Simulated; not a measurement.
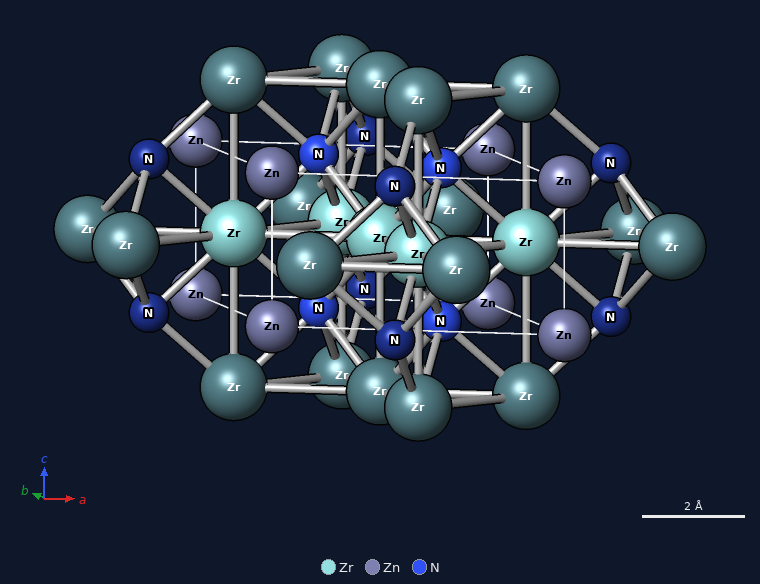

Figure 1. The structure (ball-and-stick view of the cell of the calculation, seen slightly off an axis; neighbours outside the cell are drawn fainter). An atom can appear more than once, as a periodic image.

## Band-structure calculation of Zr3ZnN2

Zr3ZnN2 (6 atoms in the cell), computed with DFT PBE, scalar-relativistic, plane waves, PAW, no spin polarisation.

The structure was made by a generator, so it may or may not be a known phase.

## The input
```yaml
crystal:
  lattice:
    - [5.9667563222, 0.0, 0.0]
    - [-2.9833781611, 5.1673625532, 0.0]
    - [0.0, 0.0, 3.0402120595]
  atoms:
    - { symbol: Zr, position: [0.5, 0.5, 0.5] }
    - { symbol: Zr, position: [0.5, 0.0, 0.5] }
    - { symbol: Zr, position: [0.0, 0.5, 0.5] }
    - { symbol: Zn, position: [0.0, 0.0, 0.0] }
    - { symbol: "N", position: [0.6666666667, 0.3333333333, 0.0] }
    - { symbol: "N", position: [0.3333333333, 0.6666666667, 0.0] }
basis:
  ecutwfc: 420
kpoints:
  mp_grid: { grid: [6, 6, 12] }
  band_path:
    path:
      - [[0.0, 0.0, 0.0], [0.5, 0.0, 0.0], [0.33333333, 0.33333333, 0.0], [0.0, 0.0, 0.0], [0.0, 0.0, 0.5], [0.5, 0.0, 0.5], [0.33333333, 0.33333333, 0.5], [0.0, 0.0, 0.5]]
      - [[0.5, 0.0, 0.5], [0.5, 0.0, 0.0]]
      - [[0.33333333, 0.33333333, 0.5], [0.33333333, 0.33333333, 0.0]]
    npoints: 14
hamiltonian:
  xc: pbe
scf:
  occupations: { method: gaussian, width: 0.1 }
  n_extra_bands: 15
output:
  forces: true
  stress: true
  eigenvalues: true
  populations: true
  dos: { projected: true, de: 0.02, nscf_kmesh: { grid: [8, 8, 15] } }
  bader: true
  write_density: true
  write_potential: true
  elf: true
  volumetric_format: npy
```

Machine: 1 thread of Arm Neoverse V1, 24 GiB of memory available, shared host.

Launched with:
```bash
dft run input.yaml --threads 1 --pin off --max-ram 2560MiB --backend cpu --events-out ev --progress --plain --runs-dir out
```

## What the program printed
```
scf.n_extra_bands = 15 over 29 filled bands (N_el = 58.0): the run solves 44 bands
Engine: dft, aarch64-unknown-linux-gnu
Pseudopotentials: kind: paw
Pseudopotential: Zr, paw, valence charge 12, recommended cutoff 420 eV (normal), Zr.paw
Pseudopotential: Zn, paw, valence charge 12, recommended cutoff 420 eV (normal), Zn.paw
Pseudopotential: N, paw, valence charge 5, recommended cutoff 420 eV (normal), N.paw
Functional definition: PBE
  parameter kappa = 0.804
  parameter beta = 0.06672455060314922
  exchange = pbe_x(kappa = kappa, mu = beta*pi^2/3)
  correlation = pbe_c(beta = beta)
Crystal: 6 atoms, lattice volume = 93.737 Å³
Basis set: ecut = 420 eV, 1811 PW (Γ), exchange–correlation on 80×80×48 points (8 copies of the dense FFT grid, shifted against one another)
Bands: 44, of which v1, the nominal top of the filled ones, is band 29 counted from 1 (28 counted from 0)
Symmetry: 24 space group operations
Space group: P6/mmm (ITA 191), of the structure as read, at distance tolerance 4.5e-5 Å
k-points: 49 of 432
Non-local potential: Zr, projectors of the file, l = 0: 3, l = 1: 2, l = 2: 2, l = 3: 2
Non-local potential: Zn, projectors of the file, l = 0: 2, l = 1: 2, l = 2: 3, l = 3: 1
Non-local potential: N, projectors of the file, l = 0: 2, l = 1: 2, l = 2: 1
PAW form: soft (Blöchl's): semilocal exchange-correlation on the pseudo side does not see the compensation charge
PAW one-centre angular grid: Zr, 590 points (default); XC on 64 Gauss nodes
PAW one-centre angular grid: Zn, 590 points (default); XC on 64 Gauss nodes
PAW one-centre angular grid: N, 110 points (default); XC on 64 Gauss nodes
Initial density: superposition of atomic densities (neutral atoms: chi_scale 0, normalization atom), corrected by the library's trained network
Initial wavefunctions: pseudopotential atomic-orbital guess
Functional: x = pbe(κ = 0.804, μ = 0.2195149727645171), c = pbe(β = 0.06672455060314922)
SCF iter   1: F=—  HF=-16643.367110 eV  |F-HF|=—  |Δ(HF+E_count)|=         —  Δρ=7.08e-3  dr2=9.71e-2  ethr=1.77e-3  ⟨swp⟩=5.4  Hψ=8625  notcnv=0  defer=74
preconditioner: auto → Kerker (q_TF=auto, 2.519 Å⁻¹)  [metal: Δε(μ)=0.036 eV  Ē_g=9.530 eV  σ=0.100 eV  W_gap=0.20  n_scr=32 (ndim 8)  ℏωp=22.4 eV  f_vac=0.000  D(μ)=3.61/eV (n_scr^D=32)]
SCF iter   2: F=—  HF=-16643.353722 eV  |F-HF|=—  |Δ(HF+E_count)|=   1.34e-2  Δρ=4.24e-3  dr2=4.33e-2  ethr=1.67e-4  ⟨swp⟩=1.0  Hψ=2548  notcnv=0  defer=96
SCF iter   3: F=—  HF=-16643.344523 eV  |F-HF|=—  |Δ(HF+E_count)|=   9.20e-3  Δρ=1.75e-3  dr2=2.24e-3  ethr=7.46e-5  ⟨swp⟩=2.3  Hψ=2484  notcnv=0  defer=96
SCF iter   4: F=—  HF=-16643.343091 eV  |F-HF|=—  |Δ(HF+E_count)|=   1.43e-3  Δρ=7.66e-4  dr2=5.28e-4  ethr=3.87e-6  ⟨swp⟩=2.0  Hψ=2724  notcnv=0  defer=108
SCF iter   5: F=—  HF=-16643.342989 eV  |F-HF|=—  |Δ(HF+E_count)|=   1.02e-4  Δρ=1.42e-4  dr2=1.57e-5  ethr=9.10e-7  ⟨swp⟩=2.1  Hψ=2808  notcnv=0  defer=114
SCF iter   6: F=—  HF=-16643.342972 eV  |F-HF|=—  |Δ(HF+E_count)|=   1.70e-5  Δρ=3.35e-5  dr2=1.43e-6  ethr=2.71e-8  ⟨swp⟩=2.1  Hψ=2477  notcnv=0  defer=114
SCF iter   7: F=-16643.342972 eV  HF=-16643.342972 eV  |F-HF|=3.91e-8  |Δ(HF+E_count)|=   1.82e-7  Δρ=8.67e-6  dr2=9.70e-8  ethr=1.72e-10  ⟨swp⟩=11.2  Hψ=14651  notcnv=0
SCF 1 converged in 7 iterations: F = -16643.342972 eV  dr2 = 9.70e-8
  greatest PAW one-centre occupation: 0.996 electrons in one spin orbital (limit 2), on the Zr atom at site 2 (counted from 0), in its partial waves of l = 0
```

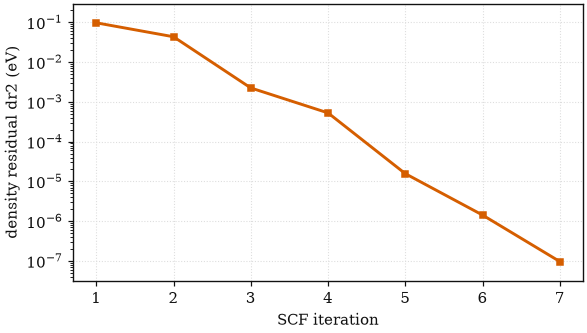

Figure 2. Convergence of the self-consistent field: density residual dr2 against the SCF iteration. The residual falls at every step.

```
NSCF: frozen V_eff on 129 k-points
NSCF: frozen V_eff on 80 k-points
SCF converged after 7 iterations
Free energy (F): -16643.342972 eV
Harris-Foulkes:  -16643.342972 eV  (|F-HF|=3.91e-8)
Internal energy: -16643.324094 eV  (E = F + TS)
E sigma→0 (E₀):  -16643.333533 eV
Entropy (-TS):   -0.018877 eV (-3.146 meV/atom)
Fermi energy:    13.834802 eV
--- Per-component energies (eV) ---
  E_band       = -171.899300
  E_kinetic    = 1397.913943
  E_local      = -3806.315561  (includes V_loc(G=0)·N_el)
  E_nonlocal   = 939.892923
  E_hartree    = 1374.614877
  E_xc         = -745.730566
  E_vxc        = -782.098657  (∫ρ·V_xc dr)
  E_paw        = -10940.887452  (= ΣΔE_a)
  E_vpaw       = -670.516295  (= ΣTr[D̂ρ^β])
  E_aug_tail   = -0.000092  (compensation charges beyond the density's cutoff)
  E_ewald      = -4862.812167
  E_smearing   = -0.018877  (= −TS)
  E_closure    = 0.000000  (closes the sum)
  Σ components = -16643.342972   (vs F -16643.342972, Δ=0.00e0)
--- Forces (eV/Å), atoms counted from 1 ---
  atom   1  Zr    -0.00000000     0.00000000     0.00000000
  atom   2  Zr     0.00000000     0.00000000     0.00000000
  atom   3  Zr    -0.00000000     0.00000000     0.00000000
  atom   4  Zn    -0.00000000     0.00000000     0.00000000
  atom   5  N     -0.00000000     0.00000000    -0.00000000
  atom   6  N     -0.00000000    -0.00000000     0.00000000
  max |Σ_I F_I| component: 1.85e-17 eV/Å
--- Stress (GPa, compression-positive) ---
       -0.035372       0.000000       0.000000
       -0.000000      -0.035372       0.000000
        0.000000       0.000000      -0.014952
  P = ⅓ Tr σ = -0.0286 GPa (-0.286 kbar)
--- Band table (eV; the first three rows and the last of 49) ---
  k-point 0: bands = ["-35.1943", "-35.0197", "-35.0197", "-14.2533", "-13.5242", "-13.5242", "-12.8781", "-12.8638", "-12.6912", "-12.6912", "-12.6849", "-12.6849", "-1.5346", "0.3946", "6.7166", "6.7721", "6.7721", "7.0621", "7.0621", "7.7437", "8.1390", "8.1390", "8.9416", "10.6485", "10.6485", "11.4420", "11.7161", "12.5038", "12.5038", "14.6494", "14.6494", "15.8865", "15.8865", "16.0534", "16.0534", "17.0884", "18.2360", "18.2814", "18.2814", "18.9388", "18.9388", "18.9808", "19.9081", "22.1902"]
  k-point 1: bands = ["-35.1878", "-35.0138", "-35.0138", "-14.2335", "-13.5155", "-13.5155", "-12.9556", "-12.8587", "-12.7520", "-12.7520", "-12.6782", "-12.6782", "-1.4216", "0.2663", "6.7550", "6.7907", "6.7907", "7.0463", "7.0463", "7.8413", "8.2839", "8.2839", "9.0656", "10.4155", "10.4155", "10.6708", "12.4020", "12.5993", "12.5993", "14.5746", "14.5746", "15.9725", "15.9725", "16.2464", "16.2464", "17.1024", "17.9693", "18.3988", "18.3988", "18.8592", "18.8592", "19.2451", "19.9214", "21.6406"]
  k-point 2: bands = ["-35.1700", "-34.9975", "-34.9975", "-14.1787", "-13.4918", "-13.4918", "-13.1616", "-12.9150", "-12.9150", "-12.8446", "-12.6597", "-12.6597", "-1.1087", "-0.0689", "6.8307", "6.8307", "6.8486", "7.0037", "7.0037", "8.1475", "8.6980", "8.6980", "9.3913", "9.6430", "9.8611", "9.8611", "12.8439", "12.8439", "13.2907", "14.3482", "14.3482", "16.2312", "16.2312", "16.6636", "16.6636", "16.9856", "17.3446", "18.6659", "18.6659", "18.8574", "18.8574", "19.7887", "19.9578", "20.9026"]
  k-point 48: bands = ["-35.0139", "-35.0139", "-34.9304", "-13.7429", "-13.7429", "-13.5442", "-13.4211", "-13.4211", "-13.2555", "-12.9647", "-12.9647", "-12.7375", "-0.5104", "-0.5104", "6.7988", "6.7988", "6.9120", "6.9120", "7.0442", "8.4827", "8.4827", "9.0219", "9.0540", "9.4929", "9.4929", "12.6579", "13.0384", "13.7471", "14.1184", "14.1184", "14.3967", "14.3967", "16.1504", "16.1504", "16.7876", "17.4592", "17.4592", "17.9852", "19.0098", "19.0098", "19.1687", "20.6543", "20.6543", "21.2583"]
--- Löwdin populations: 6 sites ---
  site symbol       q [e]
     0     Zr     11.6558
     1     Zr     11.6558
     2     Zr     11.6558
     3     Zn     11.1302
     4      N      5.7026
     5      N      5.7026
  spilling = 0.008570 (of n_electrons = 58.000000)
--- Bader charges: 6 sites ---
  site symbol  charge [e]  shift [e]
     0     Zr      1.3759     0.0007
     1     Zr      1.3759     0.0007
     2     Zr      1.3759     0.0007
     3     Zn     -0.4991     0.0000
     4      N     -1.8143     0.0010
     5      N     -1.8143     0.0010
  estimated error of the sums over rays = 8.2e-4 e
```

## File bader_charges.tsv
```
# site	symbol	x_ang	y_ang	z_ang	partial_charge_e	electrons	volume_ang3	relative_density_drop	shared_charge_e	partial_wave_shift_e
# quadrature_error_electrons = 8.2e-4
0	Zr	1.4917	2.5837	1.5201	1.37592	38.62408	15.41	-	1.37592	0.00069
1	Zr	2.9834	0.0000	1.5201	1.37594	38.62406	15.41	-	1.37594	0.00069
2	Zr	-1.4917	2.5837	1.5201	1.37594	38.62406	15.41	-	1.37594	0.00069
3	Zn	0.0000	0.0000	0.0000	-0.49911	30.49911	22.39	-	-0.49911	0.00000
4	N	2.9834	1.7225	0.0000	-1.81434	8.81434	12.55	-	-1.81434	0.00103
5	N	0.0000	3.4449	0.0000	-1.81434	8.81434	12.56	-	-1.81434	0.00103
```

## File populations.tsv
```
# site	symbol	l	j	q
# orbitals = lowdin
# n_electrons = 58.000000
# spilling = 0.008570
0	Zr	0_4S	-	1.933040
0	Zr	0_5S	-	0.642806
0	Zr	1_4P	-	5.971864
0	Zr	2_4D	-	3.108133
1	Zr	0_4S	-	1.933040
1	Zr	0_5S	-	0.642806
1	Zr	1_4P	-	5.971864
1	Zr	2_4D	-	3.108133
2	Zr	0_4S	-	1.933040
2	Zr	0_5S	-	0.642806
2	Zr	1_4P	-	5.971864
2	Zr	2_4D	-	3.108133
3	Zn	0_4S	-	1.165915
3	Zn	2_3D	-	9.964245
4	N	0_2S	-	1.520254
4	N	1_2P	-	4.182366
5	N	0_2S	-	1.520254
5	N	1_2P	-	4.182366
```

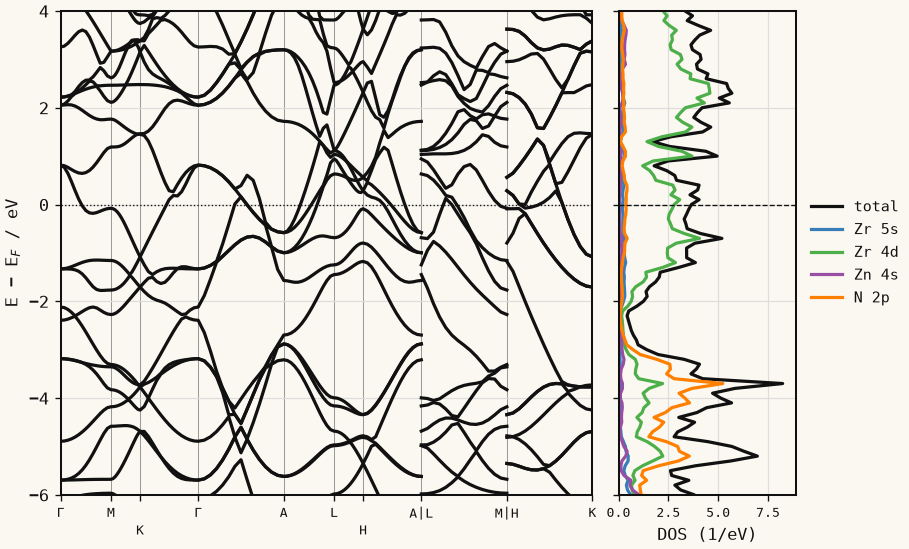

Figure 3. Band structure along Γ–M–K–Γ–A–L–H–A|L–M|H–K and density of states (projected on Löwdin-orthogonalised atomic shells), with energies from the Fermi level. Bands cross the Fermi level: a metal at this level of theory.

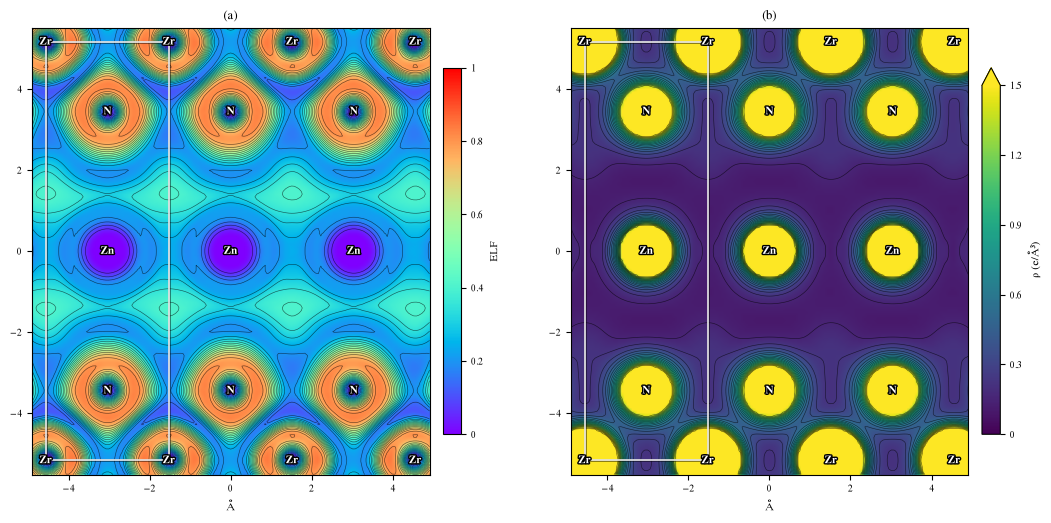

Figure 4. (a) ELF; (b) valence pseudo-density on the (110) plane of the conventional cell. The section cuts through Zr, Zn and N sites. Zr–N (2.30 Å): ρ at the midpoint is about 0.46 e/Å³; the ELF peaks at about 0.80 in the valence shell of N, 0.7 Å from its nucleus, and drops to about 0.15 between the two atoms; a polar contact without a shared pair, in a metal. Zn–Zn (3.04 Å): ρ at the midpoint is about 0.12 e/Å³; the ELF is about 0.25 at the midpoint (no localised pair between them). Zr–Zr (3.04 Å): ρ is about 0.21 e/Å³ halfway; the ELF is about 0.20 at the midpoint (no localised pair between them). Away from the nuclei the density in this plane falls to 0.1 e/Å³ at its lowest. The strong features right at Zr lie inside the PAW spheres (semicore, d or f shells) and say nothing about bonding. The fields are those of the smooth PAW valence density.

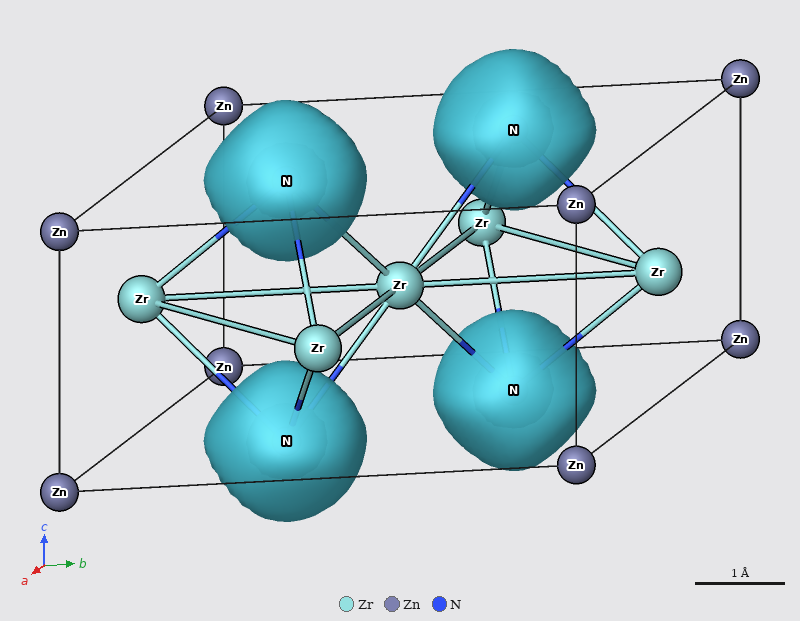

Figure 5. Isosurface of the electron localisation function at 0.7 (cyan), seen slightly off an axis. Core shells and regions of very low density are left out. Sticks mark near contacts. The outline is the cell set on symmetry axes. Along the contacts the grid gives the following. Zr–N (2.30 Å): the ELF peaks at about 0.80 in the valence shell of N, 0.7 Å from its nucleus, and drops to about 0.15 between the two atoms (no shared pair; the contact is polar). Zr–Zr (2.98 Å): the ELF is about 0.20 at the midpoint; no shared electron pair.

## Key numbers

| quantity | value |
| --- | --- |
| outcome | converged |
| space group (tolerance 0.01 Å) | P6/mmm (191) |
| electrons treated | 58 |
| free energy | −16643.3430 eV |
| Fermi energy | 13.835 eV |
| gap on the k-point mesh | none (metallic) |
| pressure | −0.03 GPa |
| largest force (length of the vector) | under 0.001 eV/Å |
| wall time | 72 s |
| peak memory | 0.56 GiB |
